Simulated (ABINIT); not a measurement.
# Beyond one shot: CsNbN2 (Fd-3m), part 2 of 2

Wanted: G0W0 and self-consistent gaps of CsNbN2 (Fd-3m), with the cost of the cycles.

ABINIT 10.8.3; PBEsol and many-body steps on it, plane waves. Known limits of the many-body steps: not at the basis limit; no spin-orbit coupling; coarse k mesh.

So far. Step 5 (evGW0, cycle 1): Against G0W0 in ABINIT (2×2×2 mesh, 251 bands, screening to 130.6 eV, Godby-Needs plasmon pole), the gap moves by +0.195 eV. This first cycle still uses the starting levels; it takes the full correction, at all points of the mesh, and its linearised value is 2.398 eV. Step 6 (evGW0, cycle 2): Against the cycle before, the gap moves by −0.099 eV.

## (7) evGW0, cycle 3

Level of this step: evGW0 on PBEsol, plane waves, norm-conserving pseudopotentials (ABINIT).

run.abi

```
acell 3*1.0 Angstrom
rprim 
  -0.000000000000 4.481159291200 4.481159291200
  4.481159291200 -0.000000000000 4.481159291200
  4.481159291200 4.481159291200 -0.000000000000
ntypat 3
znucl 55 41 7
natom 8
typat 1 1 2 2 3 3 3 3
xred 
  0.250000000000 0.250000000000 0.250000000000
  0.000000000000 -0.000000000000 0.000000000000
  0.750000000000 0.750000000000 0.750000000000
  0.500000000000 0.500000000000 0.500000000000
  0.625000000000 0.625000000000 0.625000000000
  0.125000000000 0.625000000000 0.625000000000
  0.625000000000 0.125000000000 0.625000000000
  0.625000000000 0.625000000000 0.125000000000
pp_dirpath "pseudos"
pseudos "Cs.upf, Nb.upf, N.upf"
ecut 37
ngkpt 2 2 2
nshiftk 1
shiftk 0 0 0
kptopt 1
chksymbreak 0
istwfk *1
occopt 1
irdwfk 1
optdriver 4
nband 251
gwcalctyp 10
ecutsigx 37
symsigma 1
nkptgw 3
kptgw 
  0.0000000000 0.0000000000 0.0000000000
  0.5000000000 0.0000000000 0.0000000000
  0.5000000000 0.5000000000 0.0000000000
bdgw 
  15 40
  15 40
  15 40
ecuteps 4.8
irdscr 1
ppmodel 1
irdqps 1
indata_prefix "in"
outdata_prefix "out"
tmpdata_prefix "tmp"
```

Run with:

```sh
OMP_NUM_THREADS=1 mpirun -n 4 abinit run.abi > log
```

Numbers of over 12 decimals in the logs are rounded to 6 here.

What it wrote:

```text
.Version 10.8.3 of ABINIT. v10.8.2 released Aug 2026.

 Symmetries : space group Fd -3 m (#227); Bravais cF (face-center cubic)
[... echo of the input left out ...]
== DATASET  1 ==================================================================
-   mpi_nproc: 4, omp_nthreads: 1 (-1 if OMP is not activated)

--- !DatasetInfo
iteration_state: {dtset: 1, }
dimensions: {natom: 8, nkpt: 3, mband: 251, nsppol: 1, nspinor: 1, nspden: 1, mpw: 13107, }
cutoff_energies: {ecut:  37.0, pawecutdg:  -1.0, }
[...]
Convergence of QP corrections
 >>>>> For spin  1 <<<<<
.  kptgw no:  1; Maximum DeltaE = (  -0.012  -0.000) for band index: 22
.  kptgw no:  2; Maximum DeltaE = (  -0.001   0.002) for band index: 23
.  kptgw no:  3; Maximum DeltaE = (  -0.003   0.000) for band index: 25

== END DATASET(S) ==============================================================
================================================================================

 -outvars: echo values of variables after computation  --------
           etotal      0.0000000000E+00
            nband         251
             nkpt           3
          spgroup         227
 [... the other variables as echoed above ...]

 Calculation completed.
```

The job ended after 5.9 min (4 MPI ranks of Arm Neoverse V1, shared host; peak memory 4 GiB; 23 min of CPU time).

This step gave:

```
quasiparticle gap on the points computed              : 2.5 eV
gap of the density functional on the mesh             : 1.589 eV
k of the valence top                                  : 0.5, 0, 0
k of the conduction bottom                            : 0, 0, 0
least direct quasiparticle gap on the computed points : 2.517 eV
```

Against the cycle before, the gap moves by +0.006 eV.

## (8) Screening, 2×2×2 mesh, 251 bands, screening to 130.6 eV

This step: RPA screening on PBEsol, plane waves, norm-conserving pseudopotentials.

Edit run.abi of step 7 so:

```diff
@@ -29,20 +29,13 @@
 irdwfk 1
-optdriver 4
+optdriver 3
 nband 251
+ecuteps 4.8
+inclvkb 2
+awtr 1
+symchi 1
 gwcalctyp 10
-ecutsigx 37
-symsigma 1
-nkptgw 3
-kptgw 
-  0.0000000000 0.0000000000 0.0000000000
-  0.5000000000 0.0000000000 0.0000000000
-  0.5000000000 0.5000000000 0.0000000000
-bdgw 
-  15 40
-  15 40
-  15 40
-ecuteps 4.8
-irdscr 1
-ppmodel 1
-irdqps 1
+mbpt_sciss 0.866 eV
+nqptdm 1
+qptdm 
+  0 0 0
 indata_prefix "in"
```

What it wrote:

```text
.Version 10.8.3 of ABINIT. v10.8.2 released Aug 2026.

 Symmetries : space group Fd -3 m (#227); Bravais cF (face-center cubic)
[... echo of the input left out ...]
== DATASET  1 ==================================================================
-   mpi_nproc: 4, omp_nthreads: 1 (-1 if OMP is not activated)

--- !DatasetInfo
iteration_state: {dtset: 1, }
dimensions: {natom: 8, nkpt: 3, mband: 251, nsppol: 1, nspinor: 1, nspden: 1, mpw: 13107, }
cutoff_energies: {ecut:  37.0, pawecutdg:  -1.0, }
electrons: {nelect:   6.40000000E+01, charge:   0.00000000E+00, occopt:   1.00000000E+00, tsmear:   1.00000000E-02, }

 SCREENING: Calculation of the susceptibility and dielectric matrices

 Based on a program developped by R.W. Godby, V. Olevano, G. Onida, and L. Reining.
 Incorporated in ABINIT by V. Olevano, G.-M. Rignanese, and M. Torrent.
.Using double precision arithmetic ; gwpc =  8

[... cell and pseudopotentials left out ...]
--------------------------------------------------------------------------------

 ==== K-mesh for the wavefunctions ====
 Number of points in the irreducible wedge :     3
[... list of points left out ...]
 Together with 48 symmetry operations and time-reversal symmetry
 yields     8 points in the full Brillouin Zone.

 ==== Q-mesh for the screening function ====
 Number of points in the irreducible wedge :     3
[... list of points left out ...]
 Together with 48 symmetry operations and time-reversal symmetry
 yields     8 points in the full Brillouin Zone.

 setmesh: FFT mesh size selected  =    48x   48x   48
          total number of points  =       110592

 vcoul_init : cutoff-mode = AUXILIARY_FUNCTION
 q-points for optical limit:   1
     1)      0.000010    0.000020    0.000030

 Dielectric matrix will be calculated only for some
 selected q points provided by the user through the input variables
 nqptdm and qptdm

- screening: taking advantage of time-reversal symmetry
- Maximum band index for partially occupied states nbvw = 32
- Remaining bands to be divided among processors   nbcw = 219
- Number of bands treated by each node ~54

 rdqps: reading QP wavefunctions of the previous step
        looking for file in_QPS
 file not found, 1st iteration initialized with KS eigenelements

 screening : performing a first self-consistency
 update of the energies in W by a scissor operator
 applying a scissor operator of [eV] :   0.866

 Number of electrons calculated from density =   64.0000; Expected =   64.0000
 average of density, n =  0.052697
 r_s =    1.6547
 omega_plasma =   22.1435 [eV]

 calculating chi0 at frequencies [eV] :
  1    0.000000E+00    0.000000E+00
  2    0.000000E+00    2.214352E+01

--------------------------------------------------------------------------------
  q-point number  1        q = ( 0.000000, 0.000000, 0.000000) [r.l.u.]
--------------------------------------------------------------------------------
[... chi0 elements left out ...]
 For q-point:  0.000010 0.000020 0.000030
  dielectric constant =  10.5109
  dielectric constant without local fields =  11.3266

  Average fulfillment of the sum rule on Im[epsilon] for q-point    1 :     77.05  [%]
[... wings left out ...]
== END DATASET(S) ==============================================================
================================================================================

 -outvars: echo values of variables after computation  --------
           etotal      0.0000000000E+00
            nband         251
             nkpt           3
          spgroup         227
 [... the other variables as echoed above ...]

 Calculation completed.
```

Elapsed: 90 s, on 4 MPI ranks; peak memory 3.3 GiB.

Numbers from this step:

| Quantity | Value |
| --- | --- |
| ε∞ with local fields, on this mesh, along the program's q direction | 10.51 |
| the same without local fields | 11.33 |
| plasma frequency | 22.14 eV |
| plane waves in the screening matrix | 609 |

This screening uses the functional's bands under a rigid shift, the mean opening of the cycle before.

## (9) Screening, 2×2×2 mesh, 251 bands, screening to 130.6 eV

This step: RPA screening on PBEsol from quasiparticle energies, plane waves, norm-conserving pseudopotentials.

Edit run.abi of step 8 so:

```diff
@@ -35,7 +35,8 @@
 symchi 1
+irdqps 1
 gwcalctyp 10
-mbpt_sciss 0.866 eV
-nqptdm 1
+nqptdm 2
 qptdm 
-  0 0 0
+  0.5000000000 0.0000000000 0.0000000000
+  0.5000000000 0.5000000000 0.0000000000
 indata_prefix "in"
```

mrgscr.stdin

```
2
merged
q0_SCR
out_SCR
1
```

Run with:

```sh
OMP_NUM_THREADS=1 mpirun -n 4 abinit run.abi > log; mrgscr < mrgscr.stdin
```

What it wrote:

```text
.Version 10.8.3 of ABINIT. v10.8.2 released Aug 2026.

 Symmetries : space group Fd -3 m (#227); Bravais cF (face-center cubic)
[... echo of the input left out ...]
== DATASET  1 ==================================================================
-   mpi_nproc: 4, omp_nthreads: 1 (-1 if OMP is not activated)

--- !DatasetInfo
iteration_state: {dtset: 1, }
dimensions: {natom: 8, nkpt: 3, mband: 251, nsppol: 1, nspinor: 1, nspden: 1, mpw: 13107, }
cutoff_energies: {ecut:  37.0, pawecutdg:  -1.0, }
[...]
q-point number  2        q = ( 0.500000, 0.500000, 0.000000) [r.l.u.]
--------------------------------------------------------------------------------
[... chi0 elements left out ...]
  Average fulfillment of the sum rule on Im[epsilon] for q-point    3 :     80.43  [%]

== END DATASET(S) ==============================================================
================================================================================

 -outvars: echo values of variables after computation  --------
           etotal      0.0000000000E+00
            nband         251
             nkpt           3
          spgroup         227
 [... the other variables as echoed above ...]

 Calculation completed.
```

The job ended after 45 s (4 MPI ranks; peak memory 2.5 GiB; 3 min of CPU time).

Numbers from this step:

- plasma frequency: 22.14 eV
- plane waves in the screening matrix: 609

This screening reads the quasiparticle levels of the cycle before.

## (10) evGW, cycle 1

This step: evGW on PBEsol, plane waves, norm-conserving pseudopotentials.

Edit run.abi of step 9 so:

```diff
@@ -29,14 +29,20 @@
 irdwfk 1
-optdriver 3
+optdriver 4
 nband 251
-ecuteps 4.8
-inclvkb 2
-awtr 1
-symchi 1
-irdqps 1
 gwcalctyp 10
-nqptdm 2
-qptdm 
+ecutsigx 37
+symsigma 1
+nkptgw 3
+kptgw 
+  0.0000000000 0.0000000000 0.0000000000
   0.5000000000 0.0000000000 0.0000000000
   0.5000000000 0.5000000000 0.0000000000
+bdgw 
+  15 40
+  15 40
+  15 40
+ecuteps 4.8
+irdscr 1
+ppmodel 1
+irdqps 1
 indata_prefix "in"
```

Run with:

```sh
OMP_NUM_THREADS=1 mpirun -n 4 abinit run.abi > log
```

What it wrote:

```text
.Version 10.8.3 of ABINIT. v10.8.2 released Aug 2026.

 Symmetries : space group Fd -3 m (#227); Bravais cF (face-center cubic)
[... echo of the input left out ...]
== DATASET  1 ==================================================================
-   mpi_nproc: 4, omp_nthreads: 1 (-1 if OMP is not activated)

--- !DatasetInfo
iteration_state: {dtset: 1, }
dimensions: {natom: 8, nkpt: 3, mband: 251, nsppol: 1, nspinor: 1, nspden: 1, mpw: 13107, }
cutoff_energies: {ecut:  37.0, pawecutdg:  -1.0, }
[...]
Convergence of QP corrections
 >>>>> For spin  1 <<<<<
.  kptgw no:  1; Maximum DeltaE = (   0.000   0.000) for band index:  7
.  kptgw no:  2; Maximum DeltaE = (  -0.052   0.001) for band index:  1
.  kptgw no:  3; Maximum DeltaE = (  -0.051   0.000) for band index:  1

== END DATASET(S) ==============================================================
================================================================================

 -outvars: echo values of variables after computation  --------
           etotal      0.0000000000E+00
            nband         251
             nkpt           3
          spgroup         227
 [... the other variables as echoed above ...]

 Calculation completed.
```

Elapsed: 5.9 min, on 4 MPI ranks; peak memory 4 GiB; 23 min of CPU time.

Numbers from this step:

| Quantity | Value |
| --- | --- |
| quasiparticle gap on the points computed | 2.639 eV |
| gap of the density functional on the mesh | 1.589 eV |
| k of the valence top | 0.5, 0, 0 |
| k of the conduction bottom | 0, 0, 0 |
| least direct quasiparticle gap on the computed points | 2.655 eV |

Against G0W0 in ABINIT (2×2×2 mesh, 251 bands, screening to 130.6 eV, Godby-Needs plasmon pole), the gap moves by +0.241 eV.

## (11) Screening, 2×2×2 mesh, 251 bands, screening to 130.6 eV

This step: RPA screening on PBEsol, plane waves, norm-conserving pseudopotentials.

Edit run.abi of step 10 so:

```diff
@@ -29,20 +29,13 @@
 irdwfk 1
-optdriver 4
+optdriver 3
 nband 251
+ecuteps 4.8
+inclvkb 2
+awtr 1
+symchi 1
 gwcalctyp 10
-ecutsigx 37
-symsigma 1
-nkptgw 3
-kptgw 
-  0.0000000000 0.0000000000 0.0000000000
-  0.5000000000 0.0000000000 0.0000000000
-  0.5000000000 0.5000000000 0.0000000000
-bdgw 
-  15 40
-  15 40
-  15 40
-ecuteps 4.8
-irdscr 1
-ppmodel 1
-irdqps 1
+mbpt_sciss 1.006 eV
+nqptdm 1
+qptdm 
+  0 0 0
 indata_prefix "in"
```

What it wrote:

```text
.Version 10.8.3 of ABINIT. v10.8.2 released Aug 2026.

 Symmetries : space group Fd -3 m (#227); Bravais cF (face-center cubic)
[... echo of the input left out ...]
== DATASET  1 ==================================================================
-   mpi_nproc: 4, omp_nthreads: 1 (-1 if OMP is not activated)

--- !DatasetInfo
iteration_state: {dtset: 1, }
dimensions: {natom: 8, nkpt: 3, mband: 251, nsppol: 1, nspinor: 1, nspden: 1, mpw: 13107, }
cutoff_energies: {ecut:  37.0, pawecutdg:  -1.0, }
[...]
[... chi0 elements left out ...]
 For q-point:  0.000010 0.000020 0.000030
  dielectric constant =  10.1712
  dielectric constant without local fields =  10.9472

  Average fulfillment of the sum rule on Im[epsilon] for q-point    1 :     77.49  [%]
[... wings left out ...]
== END DATASET(S) ==============================================================
================================================================================

 -outvars: echo values of variables after computation  --------
           etotal      0.0000000000E+00
            nband         251
             nkpt           3
          spgroup         227
 [... the other variables as echoed above ...]

 Calculation completed.
```

It took 90 s on 4 MPI ranks; peak memory 3.3 GiB.

Numbers from this step:

* ε∞ with local fields, on this mesh, along the program's q direction: 10.17
* the same without local fields: 10.95
* plasma frequency: 22.14 eV
* plane waves in the screening matrix: 609

This screening uses the functional's bands under a rigid shift, the mean opening of the cycle before.

## (12) Screening, 2×2×2 mesh, 251 bands, screening to 130.6 eV

This step: RPA screening on PBEsol from quasiparticle energies, plane waves, norm-conserving pseudopotentials.

Edit run.abi of step 11 so:

```diff
@@ -35,7 +35,8 @@
 symchi 1
+irdqps 1
 gwcalctyp 10
-mbpt_sciss 1.006 eV
-nqptdm 1
+nqptdm 2
 qptdm 
-  0 0 0
+  0.5000000000 0.0000000000 0.0000000000
+  0.5000000000 0.5000000000 0.0000000000
 indata_prefix "in"
```

mrgscr.stdin is that of step 9.

Run with:

```sh
OMP_NUM_THREADS=1 mpirun -n 4 abinit run.abi > log; mrgscr < mrgscr.stdin
```

What it wrote:

```text
.Version 10.8.3 of ABINIT. v10.8.2 released Aug 2026.

 Symmetries : space group Fd -3 m (#227); Bravais cF (face-center cubic)
[... echo of the input left out ...]
== DATASET  1 ==================================================================
-   mpi_nproc: 4, omp_nthreads: 1 (-1 if OMP is not activated)

--- !DatasetInfo
iteration_state: {dtset: 1, }
dimensions: {natom: 8, nkpt: 3, mband: 251, nsppol: 1, nspinor: 1, nspden: 1, mpw: 13107, }
cutoff_energies: {ecut:  37.0, pawecutdg:  -1.0, }
[...]
q-point number  2        q = ( 0.500000, 0.500000, 0.000000) [r.l.u.]
--------------------------------------------------------------------------------
[... chi0 elements left out ...]
  Average fulfillment of the sum rule on Im[epsilon] for q-point    3 :     80.75  [%]

== END DATASET(S) ==============================================================
================================================================================

 -outvars: echo values of variables after computation  --------
           etotal      0.0000000000E+00
            nband         251
             nkpt           3
          spgroup         227
 [... the other variables as echoed above ...]

 Calculation completed.
```

Run time: 45 s. Hardware: 4 MPI ranks; peak memory 2.5 GiB; 3 min of CPU time.

This step gave:

| Property | Result |
| --- | --- |
| plasma frequency | 22.14 eV |
| plane waves in the screening matrix | 609 |

This screening reads the quasiparticle levels of the cycle before.

## (13) evGW, cycle 2

This step: evGW on PBEsol, plane waves, norm-conserving pseudopotentials.

Edit run.abi of step 12 so:

```diff
@@ -29,14 +29,20 @@
 irdwfk 1
-optdriver 3
+optdriver 4
 nband 251
-ecuteps 4.8
-inclvkb 2
-awtr 1
-symchi 1
-irdqps 1
 gwcalctyp 10
-nqptdm 2
-qptdm 
+ecutsigx 37
+symsigma 1
+nkptgw 3
+kptgw 
+  0.0000000000 0.0000000000 0.0000000000
   0.5000000000 0.0000000000 0.0000000000
   0.5000000000 0.5000000000 0.0000000000
+bdgw 
+  15 40
+  15 40
+  15 40
+ecuteps 4.8
+irdscr 1
+ppmodel 1
+irdqps 1
 indata_prefix "in"
```

Run with:

```sh
OMP_NUM_THREADS=1 mpirun -n 4 abinit run.abi > log
```

What it wrote:

```text
.Version 10.8.3 of ABINIT. v10.8.2 released Aug 2026.

 Symmetries : space group Fd -3 m (#227); Bravais cF (face-center cubic)
[... echo of the input left out ...]
== DATASET  1 ==================================================================
-   mpi_nproc: 4, omp_nthreads: 1 (-1 if OMP is not activated)

--- !DatasetInfo
iteration_state: {dtset: 1, }
dimensions: {natom: 8, nkpt: 3, mband: 251, nsppol: 1, nspinor: 1, nspden: 1, mpw: 13107, }
cutoff_energies: {ecut:  37.0, pawecutdg:  -1.0, }
[...]
Convergence of QP corrections
 >>>>> For spin  1 <<<<<
.  kptgw no:  1; Maximum DeltaE = (   0.000   0.000) for band index:  7
.  kptgw no:  2; Maximum DeltaE = (   0.003  -0.000) for band index:  9
.  kptgw no:  3; Maximum DeltaE = (   0.002  -0.000) for band index:  7

== END DATASET(S) ==============================================================
================================================================================

 -outvars: echo values of variables after computation  --------
           etotal      0.0000000000E+00
            nband         251
             nkpt           3
          spgroup         227
 [... the other variables as echoed above ...]

 Calculation completed.
```

The job ended after 5.9 min (4 MPI ranks; peak memory 4 GiB; 24 min of CPU time).

This step gave:

```
quasiparticle gap on the points computed              : 2.648 eV
gap of the density functional on the mesh             : 1.589 eV
k of the valence top                                  : 0.5, 0, 0
k of the conduction bottom                            : 0, 0, 0
least direct quasiparticle gap on the computed points : 2.664 eV
```

Against the cycle before, the gap moves by +0.009 eV.

## (14) The runs together

Times are wall times on 4 MPI ranks of Arm Neoverse V1, shared host, good to a factor of about two. A run's time includes the screening step that it read.

```csv
run,mesh,bands,screening cutoff (eV),DFT gap (eV),gap on the mesh (eV),direct (eV),ε∞ used,time
G0W0,2×2×2,251,130.6,1.589,2.398,2.414,13.52,3 min
"evGW0, cycle 1",2×2×2,251,130.6,1.589,2.593,2.610,13.52,8.1 min
"evGW0, cycle 2",2×2×2,251,130.6,1.589,2.494,2.510,13.52,8.1 min
"evGW0, cycle 3",2×2×2,251,130.6,1.589,2.500,2.517,13.52,8.1 min
"evGW, cycle 1",2×2×2,251,130.6,1.589,2.639,2.655,10.51,8.1 min
"evGW, cycle 2",2×2×2,251,130.6,1.589,2.648,2.664,10.17,8.1 min
```

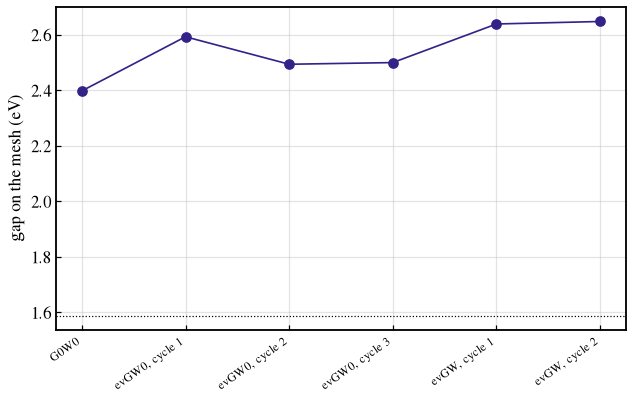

The gap through the cycles; the dotted line is the starting gap.

## (15) What came out

| Item | Value |
| --- | --- |
| G0W0 | 2.398 eV |
| evGW0, cycle 1 | 2.593 eV |
| evGW0, cycle 2 | 2.494 eV |
| evGW0, cycle 3 | 2.500 eV |
| evGW, cycle 1 | 2.639 eV |
| evGW, cycle 2 | 2.648 eV |
| known limits | not at the basis limit; no spin-orbit coupling; coarse k mesh |

In words: Only the bands that the input lists are updated; the others, empty or deep, keep the functional's energies or take a rigid shift. The evGW loop starts from the last levels of evGW0, so its cycles and time come on top of those. evGW0 ends at 2.50 eV, +0.10 eV from G0W0, after 3 cycles that took 18 min beside the first screening; the last moved the gap by 0.006 eV. evGW ends at 2.65 eV, +0.25 eV from G0W0, after 2 cycles that took 16 min beside the first screening; the last moved the gap by 0.009 eV. The first cycle of evGW0 takes the full correction, without the factor Z, so it overshoots the one-shot value. Bands and cutoff are finite, so the gap is not at the basis limit. The miss can reach some tenths of an eV and take either sign; the mesh is an error of its own. In the G0W0 runs levels were corrected at 2 k points alone, so a gap called «on the mesh» is the least over those, and an edge elsewhere would be missed. The 2×2×2 mesh is coarse for this cell, which bears on the long-range parts of exchange and screening. In the updated screening the q = 0 part is built from Kohn-Sham bands under a rigid shift, the other q from the quasiparticle levels. The many-body steps are scalar-relativistic: spin-orbit coupling is not in them.

[Paths, hosts, dates, memory and timing lines, banners, echoed tables and standing remarks are left out of the program output.]

[Logs are printed without paths, hosts, clocks, repeated set-up lines and the standing remarks that a program may print on its own settings, such as how far it seeks lower states.]

[Runs of the session that timed out or met a known fault of the program may be left out.]

[Hosts, paths, dates, database ids (printed as entryN), source tags and the programs' standing remarks are cut or masked in the printed files.]

[G0W0 gaps are taken among the corrected bands and points alone; a level outside them can change the order at an edge.]

[Where the unnamed code stands beside ABINIT at settings called matched, ABINIT's density can come from a denser mesh and the files from another edition; pairs whose starting gaps differed by over 0.03 eV were left out, so agreement reads better than it is.]
